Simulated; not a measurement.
# SiH₂O (triplet): from Hartree-Fock to the top rungs at distance O1–H3 along a hydrogen transfer = 1.529 Å, cc-pVDZ

Aim: climb from Hartree-Fock through coupled cluster and multireference methods for SiH₂O (triplet) at one geometry and basis, and see what each rung misses.

The runs use an electronic-structure code, Gaussian basis; cc-pVDZ, core rule «outside noble gas», up to 6 orbitals frozen.

The runs, in order: UHF; CCSD(T) on ROHF; CCSD(T) on UHF; BCCD(T) on ROHF; CISD; CCSDT(Q) on ROHF; CCSDT(Q) on UHF; CASSCF and MRCISD+Q, 4 electrons in 4 orbitals; CASSCF and NEVPT2, 4 electrons in 4 orbitals; CASSCF and MRCISD+Q, 12 electrons in 10 orbitals; CASSCF and NEVPT2, 12 electrons in 10 orbitals.

16 further runs of the same task are left out: 8 for a known fault of the program, 8 that didn't finish.

## 1. The geometry

The geometry derives from fragments relaxed apart (PBE0/def2-TZVP) and kept rigid, so it is no stationary point. A hydrogen atom is moved between rigid fragments.

4 atoms, charge 0, spin multiplicity 3.

Atoms are counted from 1 here; the program's logs count them from 0.

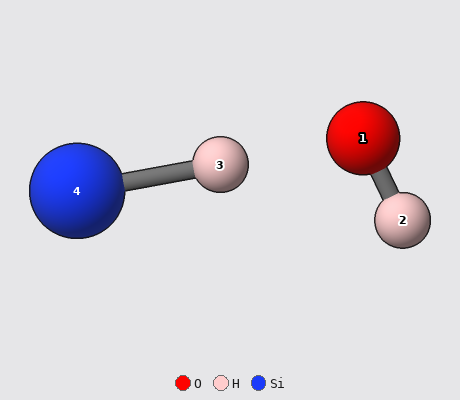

The structure; oxygen red, hydrogen pink, silicon blue; atoms are numbered from 1 in the order of the file.

In the tables R marks a restricted open-shell determinant and U an unrestricted one; 'valence' is the active space of 12 electrons in 10 orbitals; 'pair' is the active space of 4 electrons in 4 orbitals; energies count from the table's Hartree-Fock row.

## 2. UHF

File in.yaml:

```yaml
crystal:
  periodic: [false, false, false]
  atoms:
    - {symbol: O, position_ang: [-1.085923, -0.231644, 0.000000]}
    - {symbol: H, position_ang: [-1.335232, 0.694932, 0.000000]}
    - {symbol: H, position_ang: [0.443077, -0.231644, 0.000000]}
    - {symbol: Si, position_ang: [1.978077, -0.231644, 0.000000]}
basis:
  gaussian: {orbitals: cc-pVDZ}
magnetization: {spin_polarized: true, initial_magnetization: 2}
hamiltonian: {xc: hf}
output: {orbitals: {seedname: orbitals}}
```

Run with:

```sh
$ dft run in.yaml --threads 1 --pin off --events-out ev --progress --plain --max-ram 2393MiB
```

Log:

```text
Functional definition: HF
  name "HF"
  cite "Fock, Z. Phys. 61, 126 (1930) doi:10.1007/BF01340294"
  parent pbe
  exchange = exact_x
  correlation = 0
401 factors; integrals over basis functions are off by at most 1.5e-3 eV
mean field evaluation 1: about -9921.6055 eV, gradient 2.8e1 eV
mean field evaluation 2: about -9921.6308 eV, gradient 2.8e1 eV
mean field evaluation 4: about -9926.0050 eV, gradient 4.2e0 eV
mean field evaluation 8: about -9926.7841 eV, gradient 3.1e-1 eV
mean field evaluation 16: about -9926.7888 eV, gradient 2.2e-5 eV
mean field evaluation 32: about -9926.7889 eV, gradient 2.5e-5 eV
mean field evaluation 64: about -9916.8154 eV, gradient 2.7e1 eV
mean field evaluation 96: about -9926.7669 eV, gradient 4.3e-2 eV
mean field evaluation 128: about -9926.2319 eV, gradient 3.7e0 eV
mean field evaluation 160: about -9926.7850 eV, gradient 7.4e-2 eV
mean field evaluation 192: about -9918.8875 eV, gradient 9.5e0 eV
mean field evaluation 224: about -9926.7879 eV, gradient 1.7e-2 eV
mean field evaluation 256: about -9926.7880 eV, gradient 1.9e-1 eV
mean field evaluation 288: about -9925.6829 eV, gradient 3.1e-2 eV
mean field evaluation 320: about -9926.7610 eV, gradient 3.7e-2 eV
mean field evaluation 352: about -9925.2800 eV, gradient 1.1e1 eV
mean field evaluation 384: about -9925.6828 eV, gradient 7.1e-2 eV
mean field evaluation 416: about -9926.6722 eV, gradient 1.4e0 eV
mean field evaluation 448: about -9920.3429 eV, gradient 1.3e1 eV
mean field evaluation 480: about -9926.6542 eV, gradient 1.5e0 eV
mean field -9926.78885807 eV, -364.8027619151 hartree, gradient 9.2e-6 eV, S^2 2.045014; 7 other end points of the search recorded, 0 dependent functions left out
reference -9926.78885807 eV, -364.8027619151 hartree; 13, 11 occupied and 29, 31 virtual orbitals, 401 factors
Total energy: -9926.78885807 eV, -364.8027619151 hartree
```

Run time: 1.8 s. Hardware: 1 thread of Arm Neoverse V1, shared host.

From the report: ⟨S²⟩ of the determinant 2.045 (pure triplet: 2.00).

## 3. CCSD(T) on ROHF

in.yaml, as its differences from that of step 2:

```diff
@@ -9,4 +9,3 @@
   gaussian: {orbitals: cc-pVDZ}
-magnetization: {spin_polarized: true, initial_magnetization: 2}
-hamiltonian: {xc: hf}
-output: {orbitals: {seedname: orbitals}}
+magnetization: {spin_polarized: false, initial_magnetization: 2}
+correlation: {method: ccsd_t, electrons: outside_noble_gas}
```

Same command.

Log, shortened:

```text
Functional definition: HF
  name "HF"
  cite "Fock, Z. Phys. 61, 126 (1930) doi:10.1007/BF01340294"
  parent pbe
[...]
401 factors; integrals over basis functions are off by at most 1.5e-3 eV
[...]
mean field -9926.49763019 eV, -364.7920594879 hartree, gradient 3.1e-6 eV, S^2 2.000000; 17 other end points of the search recorded, 0 dependent functions left out
[...]
determinant -9926.49763019 eV, -364.7920594879 hartree, with singles and doubles -9934.14475974 eV, -365.0730863151 hartree
determinant -9926.46836211 eV, -364.7909839055 hartree, with singles and doubles -9934.11088982 eV, -365.0718416186 hartree
determinant -9925.82951280 eV, -364.7675066266 hartree, with singles and doubles -9933.08747729 eV, -365.0342319020 hartree
determinant -9925.82373696 eV, -364.7672943683 hartree, with singles and doubles -9933.08109293 eV, -365.0339972810 hartree
determinant -9924.10548066 eV, -364.7041496140 hartree, with singles and doubles -9933.00377449 eV, -365.0311558808 hartree
determinant -9923.11870591 eV, -364.6678863108 hartree, with singles and doubles -9930.62648328 eV, -364.9437920403 hartree
determinant -9926.49763019 eV, -364.7920594879 hartree, with singles and doubles -9934.15379984 eV, -365.0734185328 hartree
determinant -9926.46836211 eV, -364.7909839055 hartree, with singles and doubles -9934.11808993 eV, -365.0721062179 hartree
[...]
6 core orbitals not correlated: weight in the atoms' cores, before any rotation towards them, 1.000 or more for the frozen orbitals, at most 0.000 for the correlated occupied ones
reference -9926.49763019 eV, -364.7920594879 hartree; 7, 5 occupied and 29, 31 virtual orbitals, 401 factors
second order -6.38115676 eV of doubles, -0.17032600 eV of singles
cycle   1  -7.65616597 eV  change    3.7e-6 eV  update   4.2e-6
perturbative correction -0.16119381 eV, -0.0059237632 hartree
Total energy: -9934.31498997 eV, -365.0793421610 hartree
```

Run time: 8.5 s. Hardware: 1 thread of Arm Neoverse V1, shared host.

From the report: correlation -7.8174 eV; T1 0.046; largest double amplitude 0.07.

## 4. CCSD(T) on UHF

in.yaml, as its differences from that of step 3:

```diff
@@ -9,3 +9,3 @@
   gaussian: {orbitals: cc-pVDZ}
-magnetization: {spin_polarized: false, initial_magnetization: 2}
+magnetization: {spin_polarized: true, initial_magnetization: 2}
 correlation: {method: ccsd_t, electrons: outside_noble_gas}
```

Same command.

Log, shortened:

```text
Functional definition: HF
  name "HF"
  cite "Fock, Z. Phys. 61, 126 (1930) doi:10.1007/BF01340294"
  parent pbe
[...]
401 factors; integrals over basis functions are off by at most 1.5e-3 eV
[...]
mean field -9926.78885807 eV, -364.8027619151 hartree, gradient 5.6e-8 eV, S^2 2.045021; 43 other end points of the search recorded, 0 dependent functions left out
determinant -9926.78885807 eV, -364.8027619151 hartree, with singles and doubles -9934.15074246 eV, -365.0733061762 hartree
determinant -9926.78878568 eV, -364.8027592547 hartree, with singles and doubles -9934.15214455 eV, -365.0733577021 hartree
determinant -9926.76476415 eV, -364.8018764795 hartree, with singles and doubles -9934.11364735 eV, -365.0719429559 hartree
determinant -9926.13922787 eV, -364.7788884454 hartree, with singles and doubles -9933.02612942 eV, -365.0319774092 hartree
[...]
determinant -9923.41518688 eV, -364.6787817856 hartree, with singles and doubles -9931.84761482 eV, -364.9886677966 hartree
determinant -9926.78885807 eV, -364.8027619151 hartree, with singles and doubles -9934.16043036 eV, -365.0736622000 hartree
determinant -9926.78878568 eV, -364.8027592547 hartree, with singles and doubles -9934.16087302 eV, -365.0736784674 hartree
determinant -9926.76476415 eV, -364.8018764795 hartree, with singles and doubles -9934.12350204 eV, -365.0723051091 hartree
6 core orbitals not correlated: weight in the atoms' cores, before any rotation towards them, 1.000 or more for the frozen orbitals, at most 0.000 for the correlated occupied ones
reference -9926.78878568 eV, -364.8027592547 hartree; 7, 5 occupied and 29, 31 virtual orbitals, 401 factors
second order -6.27912648 eV of doubles, -0.00000000 eV of singles
cycle   1  -7.37208616 eV  change    1.2e-6 eV  update   3.7e-6
perturbative correction -0.15361998 eV, -0.0056454301 hartree
Total energy: -9934.31449181 eV, -365.0793238540 hartree
```

It took 19 s on 1 thread of Arm Neoverse V1, shared host.

From the report: ⟨S²⟩ of the determinant 2.034 (pure triplet: 2.00); correlation -7.5257 eV; T1 0.035; largest double amplitude 0.07.

## 5. BCCD(T) on ROHF

in.yaml, as its differences from that of step 4:

```diff
@@ -9,3 +9,3 @@
   gaussian: {orbitals: cc-pVDZ}
-magnetization: {spin_polarized: true, initial_magnetization: 2}
-correlation: {method: ccsd_t, electrons: outside_noble_gas}
+magnetization: {spin_polarized: false, initial_magnetization: 2}
+correlation: {method: bccd_t, electrons: outside_noble_gas}
```

The command is unchanged.

Log, shortened:

```text
Functional definition: HF
  name "HF"
  cite "Fock, Z. Phys. 61, 126 (1930) doi:10.1007/BF01340294"
  parent pbe
[...]
401 factors; integrals over basis functions are off by at most 1.5e-3 eV
[...]
mean field -9926.49763019 eV, -364.7920594879 hartree, gradient 3.1e-6 eV, S^2 2.000000; 17 other end points of the search recorded, 0 dependent functions left out
[...]
determinant -9926.49763019 eV, -364.7920594879 hartree, with singles and doubles -9934.14475974 eV, -365.0730863151 hartree
determinant -9926.46836211 eV, -364.7909839055 hartree, with singles and doubles -9934.11088982 eV, -365.0718416186 hartree
determinant -9925.82951280 eV, -364.7675066266 hartree, with singles and doubles -9933.08747729 eV, -365.0342319020 hartree
determinant -9925.82373696 eV, -364.7672943683 hartree, with singles and doubles -9933.08109293 eV, -365.0339972810 hartree
determinant -9924.10548066 eV, -364.7041496140 hartree, with singles and doubles -9933.00377449 eV, -365.0311558808 hartree
determinant -9923.11870591 eV, -364.6678863108 hartree, with singles and doubles -9930.62648328 eV, -364.9437920403 hartree
determinant -9926.49763019 eV, -364.7920594879 hartree, with singles and doubles -9934.15379984 eV, -365.0734185328 hartree
determinant -9926.46836211 eV, -364.7909839055 hartree, with singles and doubles -9934.11808993 eV, -365.0721062179 hartree
[...]
6 core orbitals not correlated: weight in the atoms' cores, before any rotation towards them, 1.000 or more for the frozen orbitals, at most 0.000 for the correlated occupied ones
reference -9926.49763019 eV, -364.7920594879 hartree; 7, 5 occupied and 29, 31 virtual orbitals, 401 factors
second order -6.38115676 eV of doubles, -0.17032600 eV of singles
cycle   1  -7.64974946 eV  change    6.4e-3 eV  update   2.2e-2
[...]
cycle  13  -7.64175891 eV  change   -1.5e-6 eV  update   7.5e-6
perturbative correction -0.17841965 eV, -0.0065568012 hartree
Total energy: -9934.31780876 eV, -365.0794457494 hartree
```

Wall time 8.5 s (1 thread of Arm Neoverse V1, shared host).

From the report: correlation -7.8202 eV; largest double amplitude 0.06.

## 6. CISD

in.yaml, as its differences from that of step 5:

```diff
@@ -10,2 +10,2 @@
 magnetization: {spin_polarized: false, initial_magnetization: 2}
-correlation: {method: bccd_t, electrons: outside_noble_gas}
+correlation: {active_space: {ras: {orbitals: [5, 2, 29], electrons: 12, max_holes: 2, max_particles: 2}, fixed_orbitals: true}}
```

Same command.

Log, shortened:

```text
Functional definition: HF
  name "HF"
  cite "Fock, Z. Phys. 61, 126 (1930) doi:10.1007/BF01340294"
  parent pbe
[...]
401 factors; integrals over basis functions are off by at most 1.5e-3 eV
[...]
mean field -9926.49763019 eV, -364.7920594879 hartree, gradient 3.1e-6 eV, S^2 2.000000; 15 other end points of the search recorded, 0 dependent functions left out
reference -9926.49763019 eV, -364.7920594879 hartree; 13, 11 occupied and 29, 31 virtual orbitals, 401 factors
state -9933.46220415 eV, -365.0480028599 hartree
Total energy: -9933.46220415 eV, -365.0480028599 hartree
```

It took 3.2 s on 1 thread of Arm Neoverse V1, shared host.

From the report: 97,284 determinants.

## 7. CCSDT(Q) on ROHF

in.yaml, as its differences from that of step 6:

```diff
@@ -10,2 +10,2 @@
 magnetization: {spin_polarized: false, initial_magnetization: 2}
-correlation: {active_space: {ras: {orbitals: [5, 2, 29], electrons: 12, max_holes: 2, max_particles: 2}, fixed_orbitals: true}}
+correlation: {method: ccsdt_q, electrons: outside_noble_gas}
```

Same command.

Log, shortened:

```text
Functional definition: HF
  name "HF"
  cite "Fock, Z. Phys. 61, 126 (1930) doi:10.1007/BF01340294"
  parent pbe
[...]
737 factors; integrals over basis functions are off by at most 1.4e-7 eV
[...]
mean field -9926.49768504 eV, -364.7920615033 hartree, gradient 3.1e-6 eV, S^2 2.000000; 17 other end points of the search recorded, 0 dependent functions left out
[...]
determinant -9926.49768504 eV, -364.7920615033 hartree, with singles and doubles -9934.14482615 eV, -365.0730887558 hartree
determinant -9926.46841741 eV, -364.7909859377 hartree, with singles and doubles -9934.11095614 eV, -365.0718440557 hartree
determinant -9925.82955752 eV, -364.7675082698 hartree, with singles and doubles -9933.08753571 eV, -365.0342340487 hartree
determinant -9925.82378186 eV, -364.7672960183 hartree, with singles and doubles -9933.08115177 eV, -365.0339994432 hartree
determinant -9924.10553960 eV, -364.7041517801 hartree, with singles and doubles -9933.00384170 eV, -365.0311583508 hartree
determinant -9923.11875797 eV, -364.6678882239 hartree, with singles and doubles -9930.62652307 eV, -364.9437935024 hartree
determinant -9926.49768504 eV, -364.7920615033 hartree, with singles and doubles -9934.15386607 eV, -365.0734209669 hartree
determinant -9926.46841741 eV, -364.7909859377 hartree, with singles and doubles -9934.11815600 eV, -365.0721086460 hartree
[...]
6 core orbitals not correlated: weight in the atoms' cores, before any rotation towards them, 1.000 or more for the frozen orbitals, at most 0.000 for the correlated occupied ones
reference -9926.49768504 eV, -364.7920615033 hartree; 7, 5 occupied and 29, 31 virtual orbitals, 737 factors
second order -6.38119485 eV of doubles, -0.17032559 eV of singles
cycle   1  -7.19701812 eV  change   -6.4e-1 eV  update   9.6e-2
[...]
cycle  33  -7.85336398 eV  change    6.7e-7 eV  update   6.7e-7
perturbative correction -0.01720814 eV, -0.0006323874 hartree
Total energy: -9934.36825716 eV, -365.0812996938 hartree
```

Wall time 42 s (1 thread of Arm Neoverse V1, shared host); peak memory 0.46 GiB.

From the report: correlation -7.8706 eV; T1 0.050; largest double amplitude 0.08.

## 8. CCSDT(Q) on UHF

in.yaml, as its differences from that of step 7:

```diff
@@ -9,3 +9,3 @@
   gaussian: {orbitals: cc-pVDZ}
-magnetization: {spin_polarized: false, initial_magnetization: 2}
+magnetization: {spin_polarized: true, initial_magnetization: 2}
 correlation: {method: ccsdt_q, electrons: outside_noble_gas}
```

Same command.

Log, shortened:

```text
Functional definition: HF
  name "HF"
  cite "Fock, Z. Phys. 61, 126 (1930) doi:10.1007/BF01340294"
  parent pbe
[...]
737 factors; integrals over basis functions are off by at most 1.4e-7 eV
[...]
mean field -9926.78891245 eV, -364.8027639135 hartree, gradient 5.6e-8 eV, S^2 2.045030; 43 other end points of the search recorded, 0 dependent functions left out
determinant -9926.78891245 eV, -364.8027639135 hartree, with singles and doubles -9934.15080701 eV, -365.0733085482 hartree
determinant -9926.78883994 eV, -364.8027612487 hartree, with singles and doubles -9934.15221082 eV, -365.0733601376 hartree
determinant -9926.76481927 eV, -364.8018785053 hartree, with singles and doubles -9934.11371332 eV, -365.0719453805 hartree
determinant -9926.13929514 eV, -364.7788909175 hartree, with singles and doubles -9933.02619339 eV, -365.0319797602 hartree
[...]
determinant -9926.78891245 eV, -364.8027639135 hartree, with singles and doubles -9934.16049629 eV, -365.0736646229 hartree
determinant -9926.78883994 eV, -364.8027612487 hartree, with singles and doubles -9934.16093933 eV, -365.0736809043 hartree
determinant -9926.76481927 eV, -364.8018785053 hartree, with singles and doubles -9934.12356813 eV, -365.0723075378 hartree
6 core orbitals not correlated: weight in the atoms' cores, before any rotation towards them, 1.000 or more for the frozen orbitals, at most 0.000 for the correlated occupied ones
reference -9926.78883994 eV, -364.8027612487 hartree; 7, 5 occupied and 29, 31 virtual orbitals, 737 factors
second order -6.27916311 eV of doubles, -0.00000000 eV of singles
cycle   1  -6.92791281 eV  change   -6.5e-1 eV  update   9.0e-2
[...]
cycle  34  -7.56272587 eV  change    5.7e-7 eV  update   5.9e-7
perturbative correction -0.01690314 eV, -0.0006211790 hartree
Total energy: -9934.36846896 eV, -365.0813074773 hartree
```

Wall time 54 s (1 thread of Arm Neoverse V1, shared host); peak memory 0.35 GiB.

From the report: ⟨S²⟩ of the determinant 2.034 (pure triplet: 2.00); correlation -7.5796 eV; T1 0.039; largest double amplitude 0.07.

## 9. CASSCF and MRCISD+Q, 4 electrons in 4 orbitals

in.yaml, as its differences from that of step 8:

```diff
@@ -9,3 +9,3 @@
   gaussian: {orbitals: cc-pVDZ}
-magnetization: {spin_polarized: true, initial_magnetization: 2}
-correlation: {method: ccsdt_q, electrons: outside_noble_gas}
+magnetization: {spin_polarized: false, initial_magnetization: 2}
+correlation: {method: fic_mrcisd_q, electrons: outside_noble_gas, active_space: {window: {electrons: 4, orbitals: 4}}}
```

Same command.

Log, shortened:

```text
Functional definition: HF
  name "HF"
  cite "Fock, Z. Phys. 61, 126 (1930) doi:10.1007/BF01340294"
  parent pbe
[...]
401 factors; integrals over basis functions are off by at most 1.5e-3 eV
[...]
mean field -9926.49763019 eV, -364.7920594879 hartree, gradient 3.1e-6 eV, S^2 2.000000; 15 other end points of the search recorded, 0 dependent functions left out
reference -9926.49763019 eV, -364.7920594879 hartree; 13, 11 occupied and 29, 31 virtual orbitals, 401 factors
state -9927.11011471 eV, -364.8145678788 hartree
contracted CI cycle   1: correlation 0.00000000 eV, 0.0000000000 hartree, residual 2.49e1 eV
contracted CI cycle   2: correlation -6.14691434 eV, -0.2258949356 hartree, residual 4.38e0 eV
contracted CI cycle   3: correlation -6.38674662 eV, -0.2347086090 hartree, residual 1.36e0 eV
[...]
contracted CI cycle   4: correlation -6.55059763 eV, -0.2407300227 hartree, residual 3.34e-1 eV
contracted CI cycle   5: correlation -6.55309271 eV, -0.2408217154 hartree, residual 1.51e-1 eV
contracted CI cycle   6: correlation -6.55353088 eV, -0.2408378177 hartree, residual 6.69e-2 eV
contracted CI cycle   7: correlation -6.55363940 eV, -0.2408418057 hartree, residual 3.38e-2 eV
contracted CI cycle   8: correlation -6.55366717 eV, -0.2408428262 hartree, residual 1.52e-2 eV
contracted CI cycle   9: correlation -6.55367141 eV, -0.2408429821 hartree, residual 5.43e-3 eV
contracted CI cycle  10: correlation -6.55367195 eV, -0.2408430019 hartree, residual 2.26e-3 eV
contracted CI cycle  11: correlation -6.55367205 eV, -0.2408430055 hartree, residual 9.60e-4 eV
state -9926.96877424 eV, -364.8093737124 hartree; corrected -9934.14300693 eV, -365.0730219007 hartree
state -9927.11011471 eV, -364.8145678788 hartree; corrected -9934.23658494 eV, -365.0764608290 hartree
[...]
Total energy: -9934.23658494 eV, -365.0764608290 hartree
```

Run time: 4.8 s. Hardware: 1 thread of Arm Neoverse V1, shared host.

From the report: 36 determinants; active occupations 1.98, 1.00, 1.00, 0.02.

## 10. CASSCF and NEVPT2, 4 electrons in 4 orbitals

in.yaml, as its differences from that of step 9:

```diff
@@ -10,2 +10,2 @@
 magnetization: {spin_polarized: false, initial_magnetization: 2}
-correlation: {method: fic_mrcisd_q, electrons: outside_noble_gas, active_space: {window: {electrons: 4, orbitals: 4}}}
+correlation: {method: sc_nevpt2, electrons: outside_noble_gas, active_space: {window: {electrons: 4, orbitals: 4}}}
```

Launched as before.

Log, shortened:

```text
Functional definition: HF
  name "HF"
  cite "Fock, Z. Phys. 61, 126 (1930) doi:10.1007/BF01340294"
  parent pbe
[...]
401 factors; integrals over basis functions are off by at most 1.5e-3 eV
[...]
mean field -9926.49763019 eV, -364.7920594879 hartree, gradient 3.1e-6 eV, S^2 2.000000; 15 other end points of the search recorded, 0 dependent functions left out
reference -9926.49763019 eV, -364.7920594879 hartree; 13, 11 occupied and 29, 31 virtual orbitals, 401 factors
state -9927.11011471 eV, -364.8145678788 hartree
state -9927.11011471 eV, -364.8145678788 hartree; corrected -9933.11228576 eV, -365.0351435964 hartree
state -9927.00879401 eV, -364.8108444117 hartree
state -9927.00879401 eV, -364.8108444117 hartree; corrected -9933.20433406 eV, -365.0385263091 hartree
state -9927.00879401 eV, -364.8108444117 hartree; corrected -9933.20433406 eV, -365.0385263091 hartree
state -9926.96877424 eV, -364.8093737124 hartree
state -9926.96877424 eV, -364.8093737124 hartree; corrected -9933.17209762 eV, -365.0373416418 hartree
state -9927.00879401 eV, -364.8108444117 hartree; corrected -9933.20433406 eV, -365.0385263091 hartree
WARN: the results are in doubt because another end's mean lies 0.101 eV lower, and its corrected mean 0.092 eV higher
Total energy: -9933.20433406 eV, -365.0385263091 hartree
In doubt: another end's mean lies 0.101 eV lower, and its corrected mean 0.092 eV higher
```

It took 3.9 s on 1 thread of Arm Neoverse V1, shared host.

From the report: 36 determinants; active occupations 1.97, 1.00, 1.00, 0.03. Mind the lines of doubt at the end of the log.

(Continued in part 2 of 2.)
